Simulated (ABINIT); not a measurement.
# GaAs (F-43m): a self-consistent loop beyond G0W0, cycle by cycle, part 3 of 3

Aim: iterate the self-energy on GaAs (F-43m) and follow the gap from cycle to cycle.

ABINIT 10.8.3; PBE and many-body steps on it, plane waves. Known limits of the many-body steps: not at the basis limit; mesh may overstate the screening; screening runs away on this mesh; no spin-orbit coupling; coarse k mesh.

So far. Step 11 (QSGW, cycle 3): Against the cycle before, the gap moves by +0.017 eV.

## (14) QSGW, cycle 4

This step: QSGW on PBE, plane waves, norm-conserving pseudopotentials.

File run.abi:

```
acell 3*1.0 Angstrom
rprim 
  0.000000000000 2.826850000000 2.826850000000
  2.826850000000 0.000000000000 2.826850000000
  2.826850000000 2.826850000000 0.000000000000
ntypat 2
znucl 31 33
natom 2
typat 1 2
xred 
  0.000000000000 0.000000000000 0.000000000000
  0.250000000000 0.250000000000 0.250000000000
pp_dirpath "pseudos"
pseudos "Ga.upf, As.upf"
ecut 45
ngkpt 4 4 4
nshiftk 1
shiftk 0 0 0
kptopt 1
chksymbreak 0
istwfk *1
occopt 1
irdwfk 1
optdriver 4
nband 56
gwcalctyp 28
ecutsigx 45
symsigma 0
nkptgw 8
kptgw 
  0.0000000000 0.0000000000 0.0000000000
  0.2500000000 0.0000000000 0.0000000000
  0.5000000000 0.0000000000 0.0000000000
  0.2500000000 0.2500000000 0.0000000000
  0.5000000000 0.2500000000 0.0000000000
  -0.2500000000 0.2500000000 0.0000000000
  0.5000000000 0.5000000000 0.0000000000
  -0.2500000000 0.5000000000 0.2500000000
bdgw 
  20 32
  20 32
  20 32
  20 32
  20 32
  20 32
  20 32
  20 32
ecuteps 4
irdscr 1
ppmodel 1
irdqps 1
rhoqpmix 0.3
indata_prefix "in"
outdata_prefix "out"
tmpdata_prefix "tmp"
```

On the command line:

```
OMP_NUM_THREADS=1 mpirun -n 4 abinit run.abi > log
```

Numbers of over 12 decimals in the logs are rounded to 6 here.

The program printed:

```text
.Version 10.8.3 of ABINIT. v10.8.2 released Aug 2026.

 Symmetries : space group F-4 3 m (#216); Bravais cF (face-center cubic)
[... echo of the input left out ...]
== DATASET  1 ==================================================================
-   mpi_nproc: 4, omp_nthreads: 1 (-1 if OMP is not activated)

--- !DatasetInfo
iteration_state: {dtset: 1, }
dimensions: {natom: 2, nkpt: 8, mband: 56, nsppol: 1, nspinor: 1, nspden: 1, mpw: 4477, }
cutoff_energies: {ecut:  45.0, pawecutdg:  -1.0, }
[...]
.  kptgw no:  3; Maximum DeltaE = (  -0.005  -0.000) for band index: 10
[...]
.  kptgw no:  7; Maximum DeltaE = (  -0.017  -0.002) for band index:  7
.  kptgw no:  8; Maximum DeltaE = (  -0.047  -0.003) for band index: 13

== END DATASET(S) ==============================================================
================================================================================

 -outvars: echo values of variables after computation  --------
           etotal      0.0000000000E+00
            nband          56
             nkpt           8
          spgroup         216
 [... the other variables as echoed above ...]

 Calculation completed.
```

Run time: 80 s. Hardware: 4 MPI ranks of Arm Neoverse V2, shared host; peak memory 1.4 GiB; 5.4 min of CPU time.

This step gave:

```yaml
quasiparticle_gap_on_the_mesh: 1.343 eV
gap_of_the_density_functional_on_the_mesh: 0.5078 eV
k_of_the_valence_top: 0, 0, 0
k_of_the_conduction_bottom: 0, 0, 0
least_direct_quasiparticle_gap_on_the_computed_points: 1.343 eV
```

Against the cycle before, the gap moves by +0.008 eV.

## (15) Screening, 4×4×4 mesh, 56 bands, screening to 108.8 eV

This step: RPA screening on PBE, plane waves, norm-conserving pseudopotentials.

File run.abi:

```
acell 3*1.0 Angstrom
rprim 
  0.000000000000 2.826850000000 2.826850000000
  2.826850000000 0.000000000000 2.826850000000
  2.826850000000 2.826850000000 0.000000000000
ntypat 2
znucl 31 33
natom 2
typat 1 2
xred 
  0.000000000000 0.000000000000 0.000000000000
  0.250000000000 0.250000000000 0.250000000000
pp_dirpath "pseudos"
pseudos "Ga.upf, As.upf"
ecut 45
ngkpt 4 4 4
nshiftk 1
shiftk 0 0 0
kptopt 1
chksymbreak 0
istwfk *1
occopt 1
irdwfk 1
optdriver 3
nband 56
ecuteps 4
inclvkb 2
awtr 1
symchi 1
gwcalctyp 28
mbpt_sciss 0.723 eV
nqptdm 1
qptdm 
  0 0 0
indata_prefix "in"
outdata_prefix "out"
tmpdata_prefix "tmp"
```

The program printed:

```text
.Version 10.8.3 of ABINIT. v10.8.2 released Aug 2026.

 Symmetries : space group F-4 3 m (#216); Bravais cF (face-center cubic)
[... echo of the input left out ...]
== DATASET  1 ==================================================================
-   mpi_nproc: 4, omp_nthreads: 1 (-1 if OMP is not activated)

--- !DatasetInfo
iteration_state: {dtset: 1, }
dimensions: {natom: 2, nkpt: 8, mband: 56, nsppol: 1, nspinor: 1, nspden: 1, mpw: 4477, }
cutoff_energies: {ecut:  45.0, pawecutdg:  -1.0, }
[...]
[... chi0 elements left out ...]
 For q-point:  0.000010 0.000020 0.000030
  dielectric constant =  68.3133
  dielectric constant without local fields =  71.3793

  Average fulfillment of the sum rule on Im[epsilon] for q-point    1 :     20.97  [%]
[... wings left out ...]
== END DATASET(S) ==============================================================
================================================================================

 -outvars: echo values of variables after computation  --------
           etotal      0.0000000000E+00
            nband          56
             nkpt           8
          spgroup         216
 [... the other variables as echoed above ...]

 Calculation completed.
```

The job ended after 4.9 s (4 MPI ranks; peak memory 0.65 GiB; 19 s of CPU time).

Numbers from this step:

- ε∞ with local fields, on this mesh, along the program's q direction: 68.31
- the same without local fields: 71.38
- plasma frequency: 36.65 eV
- plane waves in the screening matrix: 113

This screening uses the functional's bands under a rigid shift, the mean opening of the cycle before.

## (16) Screening, 4×4×4 mesh, 56 bands, screening to 108.8 eV

This step: RPA screening on PBE from quasiparticle energies and orbitals, plane waves, norm-conserving pseudopotentials.

run.abi, as its differences from that of step 15:

```diff
@@ -29,7 +29,13 @@
 symchi 1
+irdqps 1
 gwcalctyp 28
-mbpt_sciss 0.723 eV
-nqptdm 1
+nqptdm 7
 qptdm 
-  0 0 0
+  0.2500000000 0.0000000000 0.0000000000
+  0.5000000000 0.0000000000 0.0000000000
+  0.2500000000 0.2500000000 0.0000000000
+  0.5000000000 0.2500000000 0.0000000000
+  -0.2500000000 0.2500000000 0.0000000000
+  0.5000000000 0.5000000000 0.0000000000
+  -0.2500000000 0.5000000000 0.2500000000
 indata_prefix "in"
```

File mrgscr.stdin:

```
2
merged
q0_SCR
out_SCR
1
```

On the command line:

```
OMP_NUM_THREADS=1 mpirun -n 4 abinit run.abi > log; mrgscr < mrgscr.stdin
```

The program printed:

```text
.Version 10.8.3 of ABINIT. v10.8.2 released Aug 2026.

 Symmetries : space group F-4 3 m (#216); Bravais cF (face-center cubic)
[... echo of the input left out ...]
== DATASET  1 ==================================================================
-   mpi_nproc: 4, omp_nthreads: 1 (-1 if OMP is not activated)

--- !DatasetInfo
iteration_state: {dtset: 1, }
dimensions: {natom: 2, nkpt: 8, mband: 56, nsppol: 1, nspinor: 1, nspden: 1, mpw: 4477, }
cutoff_energies: {ecut:  45.0, pawecutdg:  -1.0, }
[...]
q-point number  1        q = ( 0.250000, 0.000000, 0.000000) [r.l.u.]
--------------------------------------------------------------------------------
[... chi0 elements left out ...]
  Average fulfillment of the sum rule on Im[epsilon] for q-point    2 :     27.36  [%]

--------------------------------------------------------------------------------
  q-point number  2        q = ( 0.500000, 0.000000, 0.000000) [r.l.u.]
--------------------------------------------------------------------------------
[... chi0 elements left out ...]
  Average fulfillment of the sum rule on Im[epsilon] for q-point    3 :     24.62  [%]

 [... 5 further q-points ...]
```

It took 13 s on 4 MPI ranks; peak memory 0.76 GiB; 50 s of CPU time.

Numbers from this step:

- plasma frequency: 36.65 eV
- plane waves in the screening matrix: 113

This screening reads the quasiparticle levels of the cycle before.

## (17) QSGW, cycle 5

This step: QSGW on PBE, plane waves, norm-conserving pseudopotentials.

run.abi, as its differences from that of step 16:

```diff
@@ -23,12 +23,10 @@
 irdwfk 1
-optdriver 3
+optdriver 4
 nband 56
-ecuteps 4
-inclvkb 2
-awtr 1
-symchi 1
-irdqps 1
 gwcalctyp 28
-nqptdm 7
-qptdm 
+ecutsigx 45
+symsigma 0
+nkptgw 8
+kptgw 
+  0.0000000000 0.0000000000 0.0000000000
   0.2500000000 0.0000000000 0.0000000000
@@ -40,2 +38,16 @@
   -0.2500000000 0.5000000000 0.2500000000
+bdgw 
+  20 32
+  20 32
+  20 32
+  20 32
+  20 32
+  20 32
+  20 32
+  20 32
+ecuteps 4
+irdscr 1
+ppmodel 1
+irdqps 1
+rhoqpmix 0.3
 indata_prefix "in"
```

On the command line:

```
OMP_NUM_THREADS=1 mpirun -n 4 abinit run.abi > log
```

The program printed:

```text
.Version 10.8.3 of ABINIT. v10.8.2 released Aug 2026.

 Symmetries : space group F-4 3 m (#216); Bravais cF (face-center cubic)
[... echo of the input left out ...]
== DATASET  1 ==================================================================
-   mpi_nproc: 4, omp_nthreads: 1 (-1 if OMP is not activated)

--- !DatasetInfo
iteration_state: {dtset: 1, }
dimensions: {natom: 2, nkpt: 8, mband: 56, nsppol: 1, nspinor: 1, nspden: 1, mpw: 4477, }
cutoff_energies: {ecut:  45.0, pawecutdg:  -1.0, }
[...]
.  kptgw no:  3; Maximum DeltaE = (  -0.003   0.000) for band index: 10
[...]
.  kptgw no:  7; Maximum DeltaE = (   0.002   0.002) for band index:  6
.  kptgw no:  8; Maximum DeltaE = (   0.014  -0.012) for band index: 13

== END DATASET(S) ==============================================================
================================================================================

 -outvars: echo values of variables after computation  --------
           etotal      0.0000000000E+00
            nband          56
             nkpt           8
          spgroup         216
 [... the other variables as echoed above ...]

 Calculation completed.
```

Run time: 81 s. Hardware: 4 MPI ranks; peak memory 1.4 GiB; 5.4 min of CPU time.

This step gave:

```yaml
quasiparticle_gap_on_the_mesh: 1.347 eV
gap_of_the_density_functional_on_the_mesh: 0.5078 eV
k_of_the_valence_top: 0, 0, 0
k_of_the_conduction_bottom: 0, 0, 0
least_direct_quasiparticle_gap_on_the_computed_points: 1.347 eV
```

Against the cycle before, the gap moves by +0.004 eV.

## (18) The runs together

Times are wall times on 4 MPI ranks of Arm Neoverse V2, shared host, good to a factor of about two. A run's time includes the screening step that it read.

| run | mesh | bands | screening cutoff (eV) | DFT gap (eV) | gap on the mesh (eV) | direct (eV) | ε∞ used | time |
| --- | --- | --- | --- | --- | --- | --- | --- | --- |
| G0W0 | 4×4×4 | 56 | 108.8 | 0.508 | 1.171 | 1.171 | 139.77 | 20 s |
| QSGW, cycle 1 | 4×4×4 | 56 | 108.8 | 0.508 | 1.313 | 1.313 | 139.77 | 1.7 min |
| QSGW, cycle 2 | 4×4×4 | 56 | 108.8 | 0.508 | 1.318 | 1.318 | 70.85 | 1.7 min |
| QSGW, cycle 3 | 4×4×4 | 56 | 108.8 | 0.508 | 1.335 | 1.335 | 70.09 | 1.7 min |
| QSGW, cycle 4 | 4×4×4 | 56 | 108.8 | 0.508 | 1.343 | 1.343 | 68.94 | 98 s |
| QSGW, cycle 5 | 4×4×4 | 56 | 108.8 | 0.508 | 1.347 | 1.347 | 68.31 | 98 s |

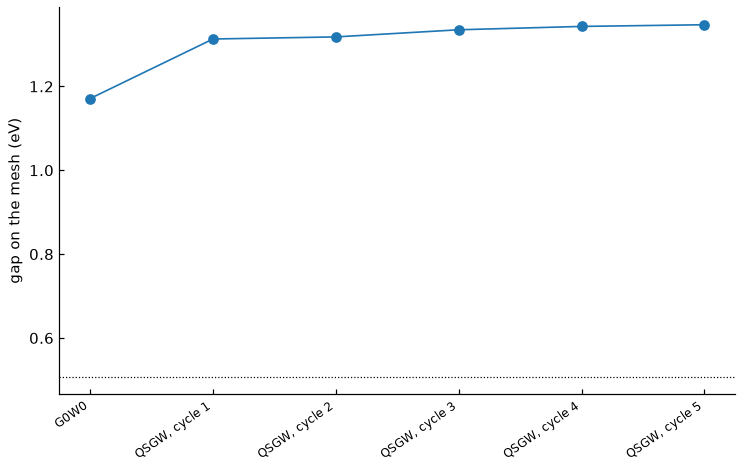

The gap through the cycles; the dotted line is the starting gap.

## (19) Results

* G0W0: 1.171 eV
* QSGW, cycle 1: 1.313 eV
* QSGW, cycle 2: 1.318 eV
* QSGW, cycle 3: 1.335 eV
* QSGW, cycle 4: 1.343 eV
* QSGW, cycle 5: 1.347 eV
* known limits: not at the basis limit; mesh may overstate the screening; screening runs away on this mesh; no spin-orbit coupling; coarse k mesh

What this shows: Only the bands that the input lists are updated; the others, empty or deep, keep the functional's energies or take a rigid shift. QSGW ends at 1.35 eV, +0.18 eV from G0W0, after 5 cycles that took 8.1 min beside the first screening; the last moved the gap by 0.004 eV. Against experiment, by QSGW, cycle 5: the direct gap of 1.35 eV lies −0.16 eV from the measured 1.51 eV (exciton, 77 K, 2020); the direct gap of 1.35 eV lies −0.06 eV from the measured 1.412 ± 0.01 eV (direct, 300 K, 2008); the direct gap of 1.35 eV lies −0.07 eV from the measured 1.42 eV (exciton, 300 K, 2014); the direct gap of 1.35 eV lies −0.07 eV from the measured 1.418 ± 0.005 eV (direct, 300 K, 2008). An exciton line or allowed optical edge lies below the quasiparticle gap by the binding energy; a forbidden edge can push the onset above it. These are gaps on the mesh, at modest bands and cutoff. The calculation has static nuclei and no excitons; a measured gap holds zero-point and thermal motion, which mostly lowers it. Bands and cutoff are finite, so the gap is not at the basis limit. The miss can reach some tenths of an eV and take either sign; the mesh is an error of its own. The 4×4×4 mesh is coarse for this cell, which bears on the long-range parts of exchange and screening. For the PBE start: The RPA ε∞ on this mesh reaches over 25; with a narrow direct gap a coarse mesh can overstate it, and the correction is then too small. For the PBE start: On this mesh the RPA ε∞ passes 90, more than nearly any semiconductor shows; a coarse mesh does this where one point with a narrow direct gap carries much weight. The screening is then too strong, and the G0W0 gap should not be taken as the material's. In the updated screening the q = 0 part is built from Kohn-Sham bands under a rigid shift, the other q from the quasiparticle levels. The many-body steps are scalar-relativistic: spin-orbit coupling is not in them.

[Paths, hosts, dates, memory and timing lines, banners, echoed tables and standing remarks are left out of the program output.]

[Logs are printed without paths, hosts, clocks, repeated set-up lines and the standing remarks that a program may print on its own settings, such as how far it seeks lower states.]

[Runs of the session that timed out or met a known fault of the program may be left out.]

[Hosts, paths, dates, database ids (printed as entryN), source tags and the programs' standing remarks are cut or masked in the printed files.]

[G0W0 gaps are taken among the corrected bands and points alone; a level outside them can change the order at an edge.]

[Where the unnamed code stands beside ABINIT at settings called matched, ABINIT's density can come from a denser mesh and the files from another edition; pairs whose starting gaps differed by over 0.03 eV were left out, so agreement reads better than it is.]
